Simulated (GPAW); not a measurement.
# SnS (Pnma): dielectric function, part 2 of 2

What do local fields and a kernel do to the response of SnS (Pnma)?

GPAW 26.7.0; PBE and many-body steps on it, plane waves.

So far. Step 4 (ALDA response): The static value is 15.49. Step 5 (RPA response, local-field cutoff (4×6×6 mesh, 257 …): The static value is 16.19.

### 6. RPA response, fewer bands (4×6×6 mesh, 45 bands, screening to 50 eV, broadening 0.2 eV)

Level of this step: linear response, RPA, on PBE, plane waves, PAW (GPAW).

Input file run.py:

```python
import json
import numpy as np
from gpaw.mpi import world
from gpaw.response.df import DielectricFunction

df = DielectricFunction('full.gpw',
    ecut=50,
    nbands=45,
    eta=0.2,
    frequencies={'type': 'nonlinear', 'domega0': 0.05, 'omega2': 10.0},
    intraband=False,
    txt='df.txt')
res = {'optical': {}, 'eels': []}
for d in 'xyz':
    y0, y = df.get_dielectric_function(direction=d, xc='RPA', filename=None)
    res['optical'][d] = [y0.real, y0.imag, y.real, y.imag]
res['w'] = df.get_frequencies()
for q_c in []:
    res['eels'].append(df.get_eels_spectrum(q_c=q_c, xc='RPA', filename=None))

if world.rank == 0:
    with open('result.json', 'w') as f:
        json.dump(res, f, default=lambda x: x.tolist())
```

Launch:

```sh
$ mpirun -n 8 gpaw python run.py
```

Numbers of over 12 decimals in the logs are rounded to 6 here.

Output:

```text
Using integrator: PointIntegrator
NonLinearFrequencyDescriptor(from 0.000 to 25.921 eV, 251 points)
Nonperiodic BCs:  [False False False]
Using integrator: PointIntegrator
NonLinearFrequencyDescriptor(from 0.000 to 25.921 eV, 251 points)
Nonperiodic BCs:  [False False False]

Calculating chi0 body with:
    Ground state adapter containing:
    Number of spins: 1
    Number of kpoints: 144
    Number of irreducible kpoints: 76
    Number of completely occupied states: 40
    Number of partially occupied states: 40
    Occupied states memory: 16.40625 M / cpu

[...]
Ground state adapter containing:
    Number of spins: 1
    Number of kpoints: 144
    Number of irreducible kpoints: 76
    Number of completely occupied states: 40
    Number of partially occupied states: 40
    Occupied states memory: 16.40625 M / cpu

    Linear response parametrization:
    Number of frequency points: 251
    Planewave cutoff: 50.0
    Number of bands: 45
    Number of planewaves: 161
    Broadening (eta): 0.2
Integrating chi0 head and wings.

Symmetries of q_c:
    Direct symmetries (Uq -> q): 2
    Indirect symmetries (TUq -> q): 0
In total 2 allowed symmetries.

  [... matrices ...]
76 groups of equivalent kpoints. 47.222222% reduction.

Integral kind: spectral function wings
```

The job ended after 9.7 s (8 MPI ranks of Arm Neoverse V1, shared host; peak memory 4.3 GiB).

Numbers from this step:

* ε at zero frequency: 12.78
* the same without local fields: 13.74

### 7. RPA response, scissors (4×6×6 mesh, 257 bands, screening to 50 eV, broadening 0.2 eV)

run.py, as its differences from that of step 6:

```diff
@@ -7,3 +7,3 @@
     ecut=50,
-    nbands=45,
+    nbands=257,
     eta=0.2,
@@ -11,2 +11,3 @@
     intraband=False,
+    eshift=0.5,
     txt='df.txt')
```

Launch:

```sh
$ mpirun -n 8 gpaw python run.py
```

Output:

```text
Using integrator: PointIntegrator
NonLinearFrequencyDescriptor(from 0.000 to 77.361 eV, 369 points)
Nonperiodic BCs:  [False False False]
Using integrator: PointIntegrator
NonLinearFrequencyDescriptor(from 0.000 to 77.361 eV, 369 points)
Nonperiodic BCs:  [False False False]

Calculating chi0 body with:
    Ground state adapter containing:
    Number of spins: 1
    Number of kpoints: 144
    Number of irreducible kpoints: 76
    Number of completely occupied states: 40
    Number of partially occupied states: 40
    Occupied states memory: 16.40625 M / cpu

[...]
Ground state adapter containing:
    Number of spins: 1
    Number of kpoints: 144
    Number of irreducible kpoints: 76
    Number of completely occupied states: 40
    Number of partially occupied states: 40
    Occupied states memory: 16.40625 M / cpu

    Linear response parametrization:
    Number of frequency points: 369
    Planewave cutoff: 50.0
    Number of bands: 257
    Number of planewaves: 161
    Broadening (eta): 0.2
Integrating chi0 head and wings.

Symmetries of q_c:
    Direct symmetries (Uq -> q): 2
    Indirect symmetries (TUq -> q): 0
In total 2 allowed symmetries.

  [... matrices ...]
76 groups of equivalent kpoints. 47.222222% reduction.

Integral kind: spectral function wings
```

Wall time 85 s (8 MPI ranks); peak memory 6.1 GiB; 11 min of CPU time.

This step gave:

- ε at zero frequency: 12.83
- the same without local fields: 14.17

The static value is 12.83.

The ε₂ has structure finer than the step of the table below, so its rows give means over 5 eV, whole bins alone (the curve runs from 0 to 39.8 eV). Peaks (eV: height): xx, no local fields 2.4: 15.4, 4.0: 16.8; xx, local fields 2.4: 14.4; yy, no local fields 3.0: 23.6; yy, local fields 3.0: 21.3; zz, no local fields 3.8: 19.4.

RPA, broadening 0.2 eV. Table of ε₂ by photon energy; means over each step:

| photon energy (eV) | xx, no local fields | xx, local fields | yy, no local fields | yy, local fields | zz, no local fields | zz, local fields |
| --- | --- | --- | --- | --- | --- | --- |
| 5 | 11.2 | 9.80 | 12.2 | 11.0 | 11.4 | 10.1 |
| 10 | 2.49 | 2.27 | 2.24 | 1.99 | 2.47 | 2.14 |
| 15 | 0.545 | 0.654 | 0.561 | 0.599 | 0.586 | 0.671 |
| 20 | 0.172 | 0.307 | 0.168 | 0.277 | 0.175 | 0.286 |
| 25 | 0.229 | 0.285 | 0.229 | 0.281 | 0.238 | 0.305 |
| 30 | 0.0951 | 0.141 | 0.0961 | 0.150 | 0.0945 | 0.142 |
| 35 | 0.0748 | 0.0795 | 0.0728 | 0.0774 | 0.0776 | 0.0829 |

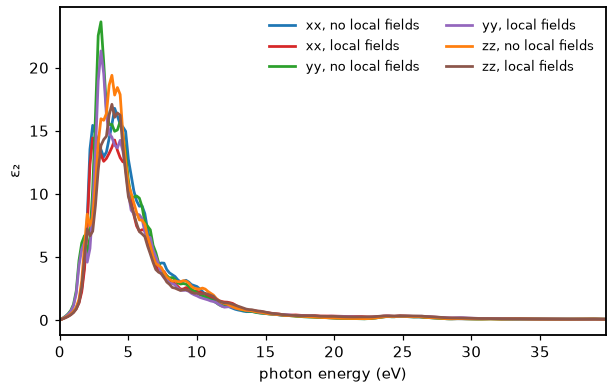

ε₂, plotted against photon energy.

### 8. RPA response, q off the mesh (4×6×6 mesh, 257 bands, screening to 30 eV, broadening 0.2 eV)

run.py, as its differences from that of step 7:

```diff
@@ -6,3 +6,3 @@
 df = DielectricFunction('full.gpw',
-    ecut=50,
+    ecut=30,
     nbands=257,
@@ -11,3 +11,2 @@
     intraband=False,
-    eshift=0.5,
     txt='df.txt')
@@ -18,3 +17,3 @@
 res['w'] = df.get_frequencies()
-for q_c in []:
+for q_c in [[0.137, 0, 0]]:
     res['eels'].append(df.get_eels_spectrum(q_c=q_c, xc='RPA', filename=None))
```

Launch:

```sh
$ mpirun -n 8 gpaw python run.py
```

Output:

```text
Using integrator: PointIntegrator
NonLinearFrequencyDescriptor(from 0.000 to 77.361 eV, 369 points)
Nonperiodic BCs:  [False False False]
Using integrator: PointIntegrator
NonLinearFrequencyDescriptor(from 0.000 to 77.361 eV, 369 points)
Nonperiodic BCs:  [False False False]

Calculating chi0 body with:
    Ground state adapter containing:
    Number of spins: 1
    Number of kpoints: 144
    Number of irreducible kpoints: 76
    Number of completely occupied states: 40
    Number of partially occupied states: 40
    Occupied states memory: 16.40625 M / cpu

[...]
Number of frequency points: 369
    Planewave cutoff: 30.0
    Number of bands: 257
    Number of planewaves: 74
    Broadening (eta): 0.2
    comm.size: 8
    kncomm.size: 8
    blockcomm.size: 1

    Memory estimate of potentially large arrays:
        chi0_wGG: 30.832581 M / cpu
Integrating chi0 body.

Symmetries of q_c:
    Direct symmetries (Uq -> q): 1
    Indirect symmetries (TUq -> q): 0
In total 1 allowed symmetries.

  [... matrices ...]
144 groups of equivalent kpoints. 0.0% reduction.

Integral kind: spectral function

--- the script ended with ---
ValueError: Requested k-point is not on the grid. Please check that your q-points of interest are commensurate with the k-point grid.
```

Elapsed: 89 s, on 8 MPI ranks; peak memory 4.4 GiB.

The run stopped with an error after 89 s.

The program's words: ValueError: Requested k-point is not on the grid. Please check that your q-points of interest are commensurate with the k-point grid.

The fault put into this input: q off the mesh.

### 9. The runs together

Times are wall times on 8 MPI ranks of Arm Neoverse V1, shared host, good to a factor of about two.

| run | ε(0) | without local fields | time |
| --- | --- | --- | --- |
| RPA response | 14.87 | 16.51 | 5 min |
| ALDA response | 15.49 | 16.51 | 2.6 min |
| RPA response, local-field cutoff (4×6×6 mesh, 257 bands, screening to 15 eV, broadening 0.2 eV) | 16.19 | 16.51 | 2.2 min |
| RPA response, fewer bands (4×6×6 mesh, 45 bands, screening to 50 eV, broadening 0.2 eV) | 12.78 | 13.74 | 9.7 s |
| RPA response, scissors (4×6×6 mesh, 257 bands, screening to 50 eV, broadening 0.2 eV) | 12.83 | 14.17 | 85 s |

### 10. What came out

```yaml
rpa_response: ε(0) 14.87
alda_response: ε(0) 15.49
rpa_response_local_field_cutoff_4x6x6_mesh_257_bands_screening_to_15_ev_broadening_0p2_ev: ε(0) 16.19
rpa_response_fewer_bands_4x6x6_mesh_45_bands_screening_to_50_ev_broadening_0p2_ev: ε(0) 12.78
rpa_response_scissors_4x6x6_mesh_257_bands_screening_to_50_ev_broadening_0p2_ev: ε(0) 12.83
```

What this shows: In the optical limit the electronic ε(0) is 14.87, against 16.51 without local fields. ALDA response: ε(0) = 15.49. RPA response, local-field cutoff (4×6×6 mesh, 257 bands, screening to 15 eV, broadening 0.2 eV): ε(0) = 16.19. RPA response, fewer bands (4×6×6 mesh, 45 bands, screening to 50 eV, broadening 0.2 eV): ε(0) = 12.78. RPA response, scissors (4×6×6 mesh, 257 bands, screening to 50 eV, broadening 0.2 eV): ε(0) = 12.83. ε(0) converges slowly with a Γ-centred mesh, and this one is not shown settled. Unless a shift is named, the levels are those of the density functional, and only a kernel with a long-range part can bind an exciton.

[Paths, hosts, dates, memory and timing lines, banners, echoed tables and standing remarks are left out of the program output.]

[Logs are printed without paths, hosts, clocks, repeated set-up lines and the standing remarks that a program may print on its own settings, such as how far it seeks lower states.]

[Runs of the session that timed out or met a known fault of the program may be left out.]

[Hosts, paths, dates, database ids (printed as entryN), source tags and the programs' standing remarks are cut or masked in the printed files.]
